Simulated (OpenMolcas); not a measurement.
# Multiconfigurational calculation, with input and output: Mn³⁺

Mn³⁺, among 3 point charges of −1.95 e at 1.96 Å, trigonal planar (D3h), whose field is part of the energies. Computed at this level: state-averaged SS-CASPT2, IPEA shift 0.25, imaginary shift 0.1 hartree, closed shells 3s 3p correlated, active space 4 electrons in the shell 3d, basis ANO-RCC-VDZP, DKH2 scalar Hamiltonian, spin-orbit coupling by RASSI with atomic mean-field integrals (OpenMolcas).

## Summary

- outcome: converged
- energy of the lowest spin-free term: −1160.43198 hartree
- energy of the lowest spin-orbit level: −1160.43391 hartree
- CASPT2 correlation energy: −0.2616 hartree
- largest spread among components of a term: 174.0 cm⁻¹
- lowest reference weight: 0.948
- hardware: 1 CPU thread, shared host
- wall time: 9.2 s

## Remarks

The components of ⁵E, which symmetry makes degenerate, are split by 174 cm⁻¹ in CASPT2, and those of 3 more by over 50 cm⁻¹. This is an artefact; the levels of such states rest on averages and are uncertain by about as much. Caveats: point charges lack covalency, field too small at true ligand charges; small active space favours high spin, ground spin may be wrong.

## Input file
```
&GATEWAY
Coord
1

Mn 0.0 0.0 0.0
Basis=ANO-RCC-VDZP
Group=NoSym
NoMove
AngMom=0.0 0.0 0.0
AMFI
XField
3 Angstrom 0
1.960000 0.000000 0.000000 -1.950000
-0.980000 1.697410 0.000000 -1.950000
-0.980000 -1.697410 0.000000 -1.950000
&SEWARD
&RASSCF
FileOrb=start.orb
Symmetry=1
Spin=5
nActEl=4 0 0
Inactive=9
Ras2=5
CIRoot=5 5 1
SDav=5
CIMx=300
Iter=120 100
PrWF=0.3
OrbListing=Nothing
MaxOrb=0
>>> COPY $Project.JobIph JOB001
&RASSCF
FileOrb=start.orb
Symmetry=1
Spin=3
nActEl=4 0 0
Inactive=9
Ras2=5
CIRoot=45 45 1
SDav=45
CIMx=300
Iter=120 100
PrWF=0.3
OrbListing=Nothing
MaxOrb=0
>>> COPY $Project.JobIph JOB002
&RASSCF
FileOrb=start.orb
Symmetry=1
Spin=1
nActEl=4 0 0
Inactive=9
Ras2=5
CIRoot=50 50 1
SDav=50
CIMx=300
Iter=120 100
PrWF=0.3
OrbListing=Nothing
MaxOrb=0
>>> COPY $Project.JobIph JOB003
&RASSI
NrOfJobIphs=3 5 45 50
1 2 3 4 5
1 2 3 4 5 6 7 8 9 10 11 12 13 14 15 16 17 18 19 20 21 22 23 24 25 26 27
28 29 30 31 32 33 34 35 36 37 38 39 40 41 42 43 44 45
1 2 3 4 5 6 7 8 9 10 11 12 13 14 15 16 17 18 19 20 21 22 23 24 25 26 27
28 29 30 31 32 33 34 35 36 37 38 39 40 41 42 43 44 45 46 47 48 49 50
IphNames
JOB001
JOB002
JOB003
EJob
SpinOrbit
DIPRint=1.0
SOCoupling=1000.0
Subsets=2
Property=9
'ANGMOM' 1 'ANGMOM' 2 'ANGMOM' 3 'MLTPL  1' 1 'MLTPL  1' 2 'MLTPL  1' 3
'AMFI' 1 'AMFI' 2 'AMFI' 3
SOProperty=3
'ANGMOM' 1 'ANGMOM' 2 'ANGMOM' 3
>>> COPY JOB001 $Project.JobIph
&CASPT2
Multistate=5 1 2 3 4 5
NoMult
Frozen=5
IPEA=0.25
Imaginary=0.1
MaxIter=60
WThr=0.0 0.3 0.05
PrWF=0.5
NoMix
>>> COPY JOB002 $Project.JobIph
&CASPT2
Multistate=45 1 2 3 4 5 6 7 8 9 10 11 12 13 14 15 16 17 18 19 20 21 22
23 24 25 26 27 28 29 30 31 32 33 34 35 36 37 38 39 40 41 42 43 44 45
NoMult
Frozen=5
IPEA=0.25
Imaginary=0.1
MaxIter=60
WThr=0.0 0.3 0.05
PrWF=0.5
NoMix
>>> COPY JOB003 $Project.JobIph
&CASPT2
Multistate=50 1 2 3 4 5 6 7 8 9 10 11 12 13 14 15 16 17 18 19 20 21 22
23 24 25 26 27 28 29 30 31 32 33 34 35 36 37 38 39 40 41 42 43 44 45 46
47 48 49 50
NoMult
Frozen=5
IPEA=0.25
Imaginary=0.1
MaxIter=60
WThr=0.0 0.3 0.05
PrWF=0.5
NoMix
```

The file start.orb holds starting orbitals from an earlier step. A driver script formed the levels outside the program, from RASSI's spin-orbit matrix and the CASPT2 energies (for multi-state variants, the effective Hamiltonian), averaged over the components of each term or state. The log and the time are those of the CASPT2 step.

Run as:
```bash
OMP_NUM_THREADS=1 MOLCAS_MEM=1689 MOLCAS_PROJECT=a pymolcas a.inp > a.log  # once for each step of the input, in one work folder
```

## Log (extracts)
```
--- CASPT2 ---
Orbital specifications:
      -----------------------

      Symmetry species                           1
                                                 a
      Frozen orbitals                            5
      Inactive orbitals                          4
      Active orbitals                            5
      Secondary orbitals                        20
      Deleted orbitals                           0
      Number of basis functions                 34
Type of calculation                        SS-CASPT2
      Fock operator                              state-specific
      IPEA shift                                 0.25
      Real shift                                 0.00
      Imaginary shift                            0.10
      The input orbitals will be transformed to quasi-canonical
Reference energy:       -1160.1703492094
      E2 (Non-variational):      -0.2619484887
      Shift correction:          -0.0000784240
      E2 (Variational):          -0.2620269127
      Total energy:           -1160.4323761221
      Residual norm:              0.0000008326
      Reference weight:           0.96021
      Contributions to the CASPT2 correlation energy
      Active & Virtual Only:         -0.0330820242
      One Inactive Excited:          -0.1275742234
      Two Inactive Excited:          -0.1012922412
Reference energy:       -1160.1703492071
      E2 (Non-variational):      -0.2611577696
      Shift correction:          -0.0000764657
      E2 (Variational):          -0.2612342353
      Total energy:           -1160.4315834424
      Residual norm:              0.0000006754
      Reference weight:           0.96057
      Contributions to the CASPT2 correlation energy
      Active & Virtual Only:         -0.0326843846
      One Inactive Excited:          -0.1272193948
      Two Inactive Excited:          -0.1012539902
::    CASPT2 Root  1     Total energy:  -1160.43237612
::    CASPT2 Root  2     Total energy:  -1160.43158344
::    CASPT2 Root  3     Total energy:  -1160.39707548
::    CASPT2 Root  4     Total energy:  -1160.39707544
::    CASPT2 Root  5     Total energy:  -1160.38816837
--- CASPT2 ---
Orbital specifications:
      -----------------------

      Symmetry species                           1
                                                 a
      Frozen orbitals                            5
      Inactive orbitals                          4
      Active orbitals                            5
      Secondary orbitals                        20
      Deleted orbitals                           0
      Number of basis functions                 34
Type of calculation                        SS-CASPT2
      Fock operator                              state-specific
      IPEA shift                                 0.25
      Real shift                                 0.00
      Imaginary shift                            0.10
      The input orbitals will be transformed to quasi-canonical
Reference energy:       -1160.0582738735
      E2 (Non-variational):      -0.2698635537
      Shift correction:          -0.0001050913
      E2 (Variational):          -0.2699686450
      Total energy:           -1160.3282425185
      Residual norm:              0.0000004152
      Reference weight:           0.95695
      Contributions to the CASPT2 correlation energy
      Active & Virtual Only:         -0.0353496992
      One Inactive Excited:          -0.1354911259
      Two Inactive Excited:          -0.0990227285
Reference energy:       -1160.0582353085
      E2 (Non-variational):      -0.2698853320
      Shift correction:          -0.0001052692
      E2 (Variational):          -0.2699906012
      Total energy:           -1160.3282259097
      Residual norm:              0.0000004156
      Reference weight:           0.95693
      Contributions to the CASPT2 correlation energy
      Active & Virtual Only:         -0.0353664373
      One Inactive Excited:          -0.1354944215
      Two Inactive Excited:          -0.0990244732
::    CASPT2 Root  1     Total energy:  -1160.32824252
::    CASPT2 Root  2     Total energy:  -1160.32822591
::    CASPT2 Root  3     Total energy:  -1160.32523861
::    CASPT2 Root  4     Total energy:  -1160.32524706
::    CASPT2 Root  5     Total energy:  -1160.32637643
::    CASPT2 Root  6     Total energy:  -1160.32637660
::    CASPT2 Root  7     Total energy:  -1160.32600771
::    CASPT2 Root  8     Total energy:  -1160.32249509
::    CASPT2 Root  9     Total energy:  -1160.32246737
::    CASPT2 Root 10     Total energy:  -1160.31934099
::    CASPT2 Root 11     Total energy:  -1160.31766000
::    CASPT2 Root 12     Total energy:  -1160.31765622
::    CASPT2 Root 13     Total energy:  -1160.31107112
::    CASPT2 Root 14     Total energy:  -1160.31105855
::    CASPT2 Root 15     Total energy:  -1160.30959569
::    CASPT2 Root 16     Total energy:  -1160.30968764
::    CASPT2 Root 17     Total energy:  -1160.29435447
::    CASPT2 Root 18     Total energy:  -1160.29435432
::    CASPT2 Root 19     Total energy:  -1160.30043597
::    CASPT2 Root 20     Total energy:  -1160.29817772
::    CASPT2 Root 21     Total energy:  -1160.29817536
::    CASPT2 Root 22     Total energy:  -1160.29492949
::    CASPT2 Root 23     Total energy:  -1160.29174270
::    CASPT2 Root 24     Total energy:  -1160.29174260
::    CASPT2 Root 25     Total energy:  -1160.28910962
::    CASPT2 Root 26     Total energy:  -1160.28930534
::    CASPT2 Root 27     Total energy:  -1160.27553720
::    CASPT2 Root 28     Total energy:  -1160.27529795
::    CASPT2 Root 29     Total energy:  -1160.27548220
::    CASPT2 Root 30     Total energy:  -1160.27542984
--- CASPT2 ---
Orbital specifications:
      -----------------------

      Symmetry species                           1
                                                 a
      Frozen orbitals                            5
      Inactive orbitals                          4
      Active orbitals                            5
      Secondary orbitals                        20
      Deleted orbitals                           0
      Number of basis functions                 34
Type of calculation                        SS-CASPT2
      Fock operator                              state-specific
      IPEA shift                                 0.25
      Real shift                                 0.00
      Imaginary shift                            0.10
      The input orbitals will be transformed to quasi-canonical
Reference energy:       -1160.0122384305
      E2 (Non-variational):      -0.2691563368
      Shift correction:          -0.0000951147
      E2 (Variational):          -0.2692514515
      Total energy:           -1160.2814898820
      Residual norm:              0.0000002019
      Reference weight:           0.95759
      Contributions to the CASPT2 correlation energy
      Active & Virtual Only:         -0.0333870124
      One Inactive Excited:          -0.1418804477
      Two Inactive Excited:          -0.0938888767
Reference energy:       -1160.0106866159
      E2 (Non-variational):      -0.2694794661
      Shift correction:          -0.0000981820
      E2 (Variational):          -0.2695776481
      Total energy:           -1160.2802642639
      Residual norm:              0.0000001929
      Reference weight:           0.95748
      Contributions to the CASPT2 correlation energy
      Active & Virtual Only:         -0.0333179457
      One Inactive Excited:          -0.1420586181
      Two Inactive Excited:          -0.0941029023
::    CASPT2 Root  1     Total energy:  -1160.28148988
::    CASPT2 Root  2     Total energy:  -1160.28026426
::    CASPT2 Root  3     Total energy:  -1160.28026252
::    CASPT2 Root  4     Total energy:  -1160.27548966
::    CASPT2 Root  5     Total energy:  -1160.27558745
::    CASPT2 Root  6     Total energy:  -1160.27319128
::    CASPT2 Root  7     Total energy:  -1160.27316832
::    CASPT2 Root  8     Total energy:  -1160.27414658
::    CASPT2 Root  9     Total energy:  -1160.27427088
::    CASPT2 Root 10     Total energy:  -1160.27208985
::    CASPT2 Root 11     Total energy:  -1160.26717450
::    CASPT2 Root 12     Total energy:  -1160.26701608
::    CASPT2 Root 13     Total energy:  -1160.26518938
::    CASPT2 Root 14     Total energy:  -1160.26515563
::    CASPT2 Root 15     Total energy:  -1160.26892118
::    CASPT2 Root 16     Total energy:  -1160.26892738
::    CASPT2 Root 17     Total energy:  -1160.24806858
::    CASPT2 Root 18     Total energy:  -1160.24797171
::    CASPT2 Root 19     Total energy:  -1160.24634008
::    CASPT2 Root 20     Total energy:  -1160.24634024
::    CASPT2 Root 21     Total energy:  -1160.23552184
::    CASPT2 Root 22     Total energy:  -1160.23526544
::    CASPT2 Root 23     Total energy:  -1160.25211848
::    CASPT2 Root 24     Total energy:  -1160.23118854
::    CASPT2 Root 25     Total energy:  -1160.23118946
::    CASPT2 Root 26     Total energy:  -1160.23265872
::    CASPT2 Root 27     Total energy:  -1160.23273457
::    CASPT2 Root 28     Total energy:  -1160.22334013
::    CASPT2 Root 29     Total energy:  -1160.21705409
::    CASPT2 Root 30     Total energy:  -1160.20345079
```

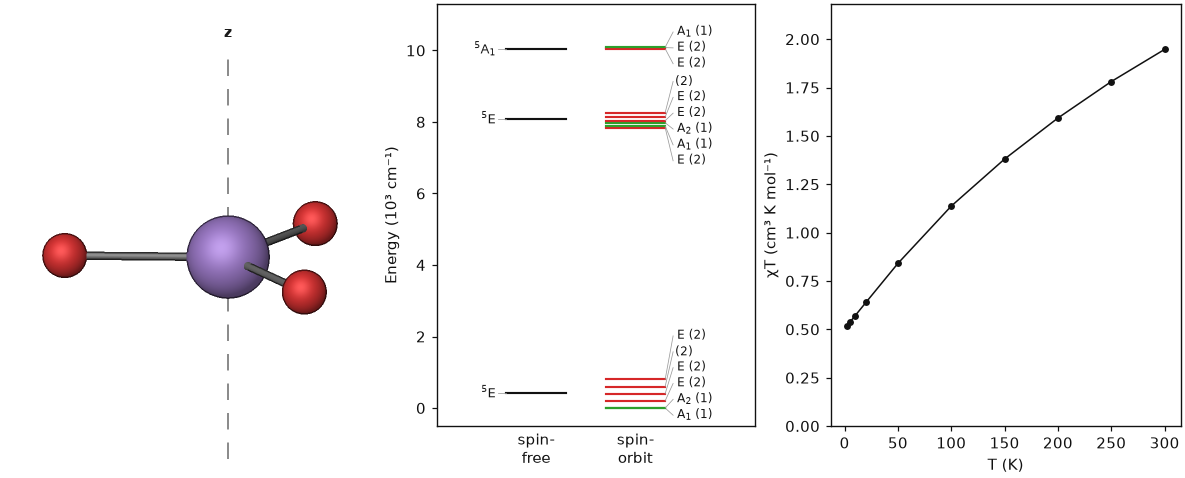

Figure 1. Mn³⁺ (3d⁴) among 3 point charges of −1.95 e at 1.96 Å, arranged as: trigonal planar (D3h), with its levels and susceptibility. Labels give the representation in O, Td, D4 or D3 as the site allows (double group for half-integer spin) where it could be assigned and, in brackets, the degeneracy; spin-free states, where drawn, share the zero of the spin-orbit levels. Powder susceptibility by Van Vleck's formula. The ground level is A₁, non-degenerate, 100 % from states of spin multiplicity 5. The next level lies only 0.11 cm⁻¹ higher, so the two form a quasi-doublet; the first real gap is 201 cm⁻¹. The lowest spin-free state is ⁵E, from the free-ion D term; of the same spin there follow at 7,660 cm⁻¹ (⁵E) and 9,620 cm⁻¹ (⁵A₁) above it. χT is 0.517 cm³ K mol⁻¹ at 2 K and 1.95 at 300 K, an effective moment of 3.95 μB.
